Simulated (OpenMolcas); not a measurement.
# Pd⁴⁺ among point charges: CASSCF and CASPT2 levels and susceptibility

How does a field of 6 point charges split the states of Pd⁴⁺, and what χT follows?

The numbers are computed with OpenMolcas 26.06 (state-averaged CASSCF and CASPT2, spin-orbit coupling by RASSI with atomic mean-field integrals), except any that are marked as measured or tabulated.

### 1 What is computed

```
Species                           : Pd⁴⁺ (palladium, Z = 46, 42 electrons)
Basis                             : ANO-RCC-VDZP [6s5p3d1f], 43 functions
Scalar Hamiltonian                : DKH2, point nucleus
Inactive shells                   : 1s 2s 2p 3s 3p 3d 4s 4p
Active space                      : 6 electrons in 5 orbitals (4d)
Some configurations of this space : 4d6
Orbitals                          : optimised for each spin and parity, averaged over all roots
```

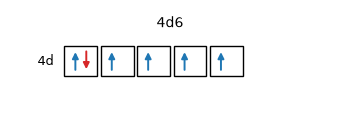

The shells outside the core, filled by Hund's rule for the drawing.

The ion sits among 6 point charges of -1 e arranged as a trigonal antiprism (D3d), 2.34 Å from the ion, with a polar angle of 49.8° against the regular 54.74°.

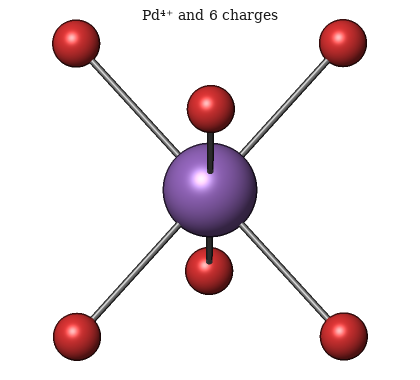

The ion and the point charges (red).

The work runs as a chain of OpenMolcas steps in one folder; each step below is one input file. Labels, J, g values, rates, χT and fits are worked out afterwards by a script from the matrices that RASSI stores. The input lists half of the charges; inversion (Group=XYZ) makes the rest.

### 2 GATEWAY and SEWARD: basis and integrals

Contents of a.inp:

```
&GATEWAY
Coord
1

Pd 0.0 0.0 0.0
Basis=ANO-RCC-VDZP
Group=XYZ
NoMove
AngMom=0.0 0.0 0.0
AMFI
XField
3 Angstrom 0
0.000000 1.787531 1.510078 -1.000000
1.548047 -0.893765 1.510078 -1.000000
1.548047 0.893765 -1.510078 -1.000000
&SEWARD
```

The run is started by

```bash
OMP_NUM_THREADS=1 MOLCAS_MEM=1689 MOLCAS_PROJECT=a pymolcas a.inp > a.log
```

What it wrote:

```text
Basis set label: PD.ANO-RCC...6S5P3D1F.

      Electronic valence basis set:
      ------------------
      Associated Effective Charge  46.000000 au
      Associated Actual Charge     46.000000 au
      Nuclear Model: Point charge

      Shell  nPrim  nBasis  Cartesian Spherical Contaminant
         s      21       6        X
         p      18       5        X
         d      13       3                 X
         f       6       1                 X
                  Relativistic Douglas-Kroll-Hess integrals:
                    - DKH order of Hamiltonian: 2
                    - DKH order of Properties : 0
                  Atomic mean-field integrals
```

### 3 CASSCF: quintets of even parity, 5 roots

Contents of a.inp:

```
&RASSCF
FileOrb=start.orb
Symmetry=1
Spin=5
nActEl=6 0 0
Inactive=9 9
Ras2=5 0
CIRoot=5 5 1
SDav=5
CIMx=300
Iter=120 100
PrWF=0.3
OrbListing=Nothing
MaxOrb=0
>>> COPY $Project.JobIph JOB001
```

start.orb holds the contracted functions of the basis, ordered by shell, or the orbitals of the step before.

What it wrote (excerpt; [...] marks lines left out):

```text
[...]
      Number of active orbitals                  5
[...]
      Spin quantum number                      2.0
[...]
      Active orbitals                            5   0
[...]
      Number of CSFs                             5
      Number of root(s) required                 5
[...]
      Convergence after  7 iterations
[...]
      Natural orbitals and occupation numbers for root  1
      sym 1:   2.000000   1.000000   1.000000   1.000000   1.000000
      Natural orbitals and occupation numbers for root  2
      sym 1:   1.000000   1.000000   1.000000   1.000000   2.000000
      Natural orbitals and occupation numbers for root  3
      sym 1:   1.000000   1.000000   2.000000   1.000000   1.000000
::    RASSCF root number  1 Total energy:  -5043.59780960
::    RASSCF root number  2 Total energy:  -5043.59780960
::    RASSCF root number  3 Total energy:  -5043.59051241
::    RASSCF root number  4 Total energy:  -5043.58675286
::    RASSCF root number  5 Total energy:  -5043.58675284
```

### 4 CASSCF: triplets of even parity, 45 roots

Contents of a.inp:

```
&RASSCF
FileOrb=start.orb
Symmetry=1
Spin=3
nActEl=6 0 0
Inactive=9 9
Ras2=5 0
CIRoot=45 45 1
SDav=45
CIMx=300
Iter=120 100
PrWF=0.3
OrbListing=Nothing
MaxOrb=0
>>> COPY $Project.JobIph JOB002
```

What it wrote (excerpt; [...] marks lines left out):

```text
[...]
      Number of active orbitals                  5
[...]
      Spin quantum number                      1.0
[...]
      Active orbitals                            5   0
[...]
      Number of CSFs                            45
      Number of root(s) required                45
[...]
      Convergence after  7 iterations
[...]
      Natural orbitals and occupation numbers for root  1
      sym 1:   0.812128   0.812135   1.437419   1.469156   1.469161
      Natural orbitals and occupation numbers for root  2
      sym 1:   0.626699   0.908048   1.267043   1.561726   1.636484
      Natural orbitals and occupation numbers for root  3
      sym 1:   0.909101   0.625206   1.600259   1.600406   1.265027
::    RASSCF root number  1 Total energy:  -5043.50097232
::    RASSCF root number  2 Total energy:  -5043.50086367
::    RASSCF root number  3 Total energy:  -5043.50086367
[...]
::    RASSCF root number 27 Total energy:  -5043.46874599
::    RASSCF root number 28 Total energy:  -5043.46874599
::    RASSCF root number 29 Total energy:  -5043.46857986
::    RASSCF root number 30 Total energy:  -5043.46807410
```

### 5 Reference wave functions, singlets of even parity, 50 roots

Contents of a.inp:

```
&RASSCF
FileOrb=start.orb
Symmetry=1
Spin=1
nActEl=6 0 0
Inactive=9 9
Ras2=5 0
CIRoot=50 50 1
SDav=50
CIMx=300
Iter=120 100
PrWF=0.3
OrbListing=Nothing
MaxOrb=0
>>> COPY $Project.JobIph JOB003
```

What it wrote (excerpt; [...] marks lines left out):

```text
[...]
      Number of active orbitals                  5
[...]
      Spin quantum number                      0.0
[...]
      Active orbitals                            5   0
[...]
      Number of CSFs                            50
      Number of root(s) required                50
[...]
      Convergence after  7 iterations
[...]
      Natural orbitals and occupation numbers for root  1
      sym 1:   0.382394   0.382394   1.769495   1.696222   1.769495
      Natural orbitals and occupation numbers for root  2
      sym 1:   0.524130   0.855646   1.609350   1.847556   1.163318
      Natural orbitals and occupation numbers for root  3
      sym 1:   0.526744   1.625826   0.852277   1.157719   1.837434
::    RASSCF root number  1 Total energy:  -5043.45760048
::    RASSCF root number  2 Total energy:  -5043.45530724
::    RASSCF root number  3 Total energy:  -5043.45530723
[...]
::    RASSCF root number 27 Total energy:  -5043.40044159
::    RASSCF root number 28 Total energy:  -5043.40044158
::    RASSCF root number 29 Total energy:  -5043.38184792
::    RASSCF root number 30 Total energy:  -5043.38033843
```

### 6 RASSI: spin-orbit coupling between the states

Contents of a.inp:

```
&RASSI
NrOfJobIphs=3 5 45 50
1 2 3 4 5
1 2 3 4 5 6 7 8 9 10 11 12 13 14 15 16 17 18 19 20 21 22 23 24 25 26 27
28 29 30 31 32 33 34 35 36 37 38 39 40 41 42 43 44 45
1 2 3 4 5 6 7 8 9 10 11 12 13 14 15 16 17 18 19 20 21 22 23 24 25 26 27
28 29 30 31 32 33 34 35 36 37 38 39 40 41 42 43 44 45 46 47 48 49 50
IphNames
JOB001
JOB002
JOB003
EJob
SpinOrbit
DIPRint=1.0
SOCoupling=1000.0
Subsets=2
Property=9
'ANGMOM' 1 'ANGMOM' 2 'ANGMOM' 3 'MLTPL  1' 1 'MLTPL  1' 2 'MLTPL  1' 3
'AMFI' 1 'AMFI' 2 'AMFI' 3
SOProperty=3
'ANGMOM' 1 'ANGMOM' 2 'ANGMOM' 3
```

The run is started by

```bash
OMP_NUM_THREADS=1 MOLCAS_MEM=1689 MOLCAS_PROJECT=a pymolcas a.inp > a.log
```

What it wrote (excerpt; [...] marks lines left out):

```text
SPIN-FREE ENERGIES:
  (Shifted by EMIN (a.u.) =      -5043.5978096032)
 SF State       Relative EMIN(au)   Rel lowest level(eV)    D:o, cm**(-1)      L_eff
     1             0.0000000000        0.0000000000              0.0000         2.0
     2             0.0000000018        0.0000000482              0.0004         2.0
     3             0.0072971943        0.1985667720           1601.5490         2.0
     4             0.0110567462        0.3008693917           2426.6753         2.0
     5             0.0110567590        0.3008697410           2426.6781         2.0
     6             0.0968372818        2.6350766793          21253.3267         4.9
     7             0.0969459351        2.6380332839          21277.1734         4.8
     8             0.0969459371        2.6380333394          21277.1738         4.8
     9             0.0986149406        2.6834492389          21643.4777         4.9
    10             0.0989706652        2.6931289980          21721.5503         4.9
[...]
Eigenvalues of complex Hamiltonian:
   -----------------------------------
  (Shifted by EMIN (a.u.) =      -5043.5978096032)
 SO State       Relative EMIN(au)   Rel lowest level(eV)    D:o, cm**(-1)     J-value
     1            -0.0107278458        0.0000000000              0.0000         1.6
     2            -0.0107278458        0.0000000006              0.0000         1.6
     3            -0.0082228057        0.0681656151            549.7928         2.8
     4            -0.0080162767        0.0737855546            595.1206         2.7
     5            -0.0058188463        0.1335806834           1077.4009         3.3
     6            -0.0058188447        0.1335807258           1077.4012         3.3
     7            -0.0039493307        0.1844527939           1487.7121         3.7
     8            -0.0039493236        0.1844529869           1487.7137         3.7
     9            -0.0030620235        0.2085976514           1682.4535         3.8
    10             0.0021959386        0.3516740891           2836.4428         2.2
    11             0.0024367296        0.3582263483           2889.2904         2.7
[...]
```

These steps: 23 s of run time, 1 thread of Arm Neoverse V1, shared host.

Spin-free states, with their symmetry labels:

```csv
state,degeneracy,E (cm-1),free-ion L (%)
5E,2,0,D (100)
5A1,1,1602,D (100)
5E,2,2427,D (100)
3A2,1,21253,H (95)
3E,2,21277,H (89)
3A1,1,21643,H (95)
3E,2,21722,H (95)
3A2,1,22290,H (84)
3E,2,22554,H (92)
3E,2,23108,H (90)
3A2,1,24509,P (75)
3E,2,24627,P (61)
3A1,1,25439,F (93)
3E,2,25487,F (80)
3A2,1,25891,F (76)
3E,2,26019,F (55)
3A2,1,26183,F (92)
3E,2,26929,G (82)
3A1,1,26998,G (95)
3E,2,27720,G (96)
3E,2,28326,G (83)
3A2,1,28363,G (91)
3A1,1,28474,G (97)
1A1,1,30772,I (80)
```

With spin-orbit coupling:

```csv
E (cm-1),Degeneracy,Label,2S+1,g
0.0,2,E,5,0.00 0.00 11.82
549.8,1,A1,5,
595.1,1,A2,5,
1077,2,E,5,0.00 0.00 4.22
1488,2,E,5,0.00 0.00 1.20
1682,1,A1,5,
2836,1,A2,5,
2889,2,E,5,0.00 0.00 0.61
3205,1,A1,5,
3229,2,E,5,0.00 0.00 3.84
4168,1,A2,5,
4321,1,A1,5,
5009,2,E,5,0.00 0.00 0.40
5092,2,E,5,0.00 0.00 2.10
5271,1,A2,5,
5966,2,E,5,0.00 0.00 4.12
6161,1,A1,5,
21892,1,A1,3,
21989,2,E,3,0.00 0.00 4.86
22203,2,E,3,0.00 0.00 4.07
22228,1,A2,3,
22342,1,A1,3,
22476,2,E,3,0.00 0.00 1.32
22624,1,A2,3,
```

The table of states holds 24 of 67 computed; the rest, higher up, is left out. Principal g values are given for doublets only; a zero marks a field direction without first-order Zeeman splitting.

Powder χT (cm³ K/mol): 4.37 at 2 K, 4.38 at 5 K, 4.40 at 10 K, 4.43 at 20 K, 4.52 at 50 K, 4.67 at 100 K, 4.82 at 150 K, 4.94 at 200 K, 5.03 at 250 K, 5.11 at 300 K.

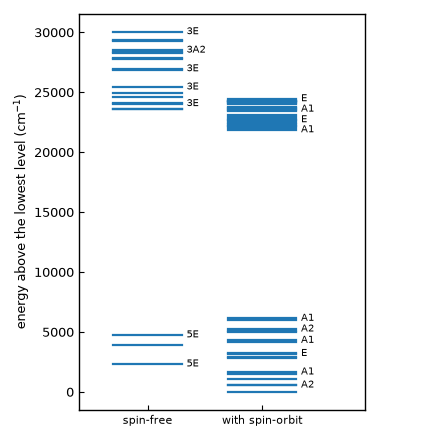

The states in the field without (left) and with (right) spin-orbit coupling.

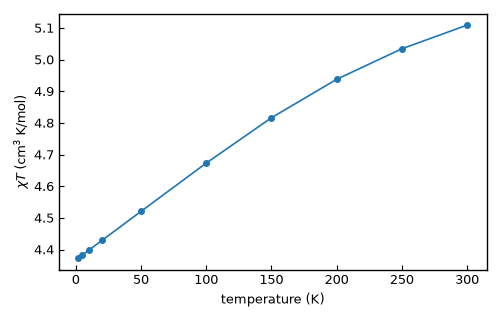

χT against temperature.

Orbitals of the lowest block (energies include the constant potential of the surroundings):

```csv
shell,space,energy (hartree),mean occupation,⟨r²⟩ (bohr²)
1s,inactive,-899.8353,2.000,0.00133
2s,inactive,-135.1722,2.000,0.0224
2p,inactive,-121.1046,6.000,0.0177
3s,inactive,-26.3655,2.000,0.163
3p,inactive,-21.6092,6.000,0.165
3d,inactive,-14.0309,10.000,0.151
4s,inactive,-4.6156,2.000,1.02
4p,inactive,-3.1294,6.000,1.19
4d,RAS2,,6.000,1.83
```

(Part 1 of 2 ends here.)
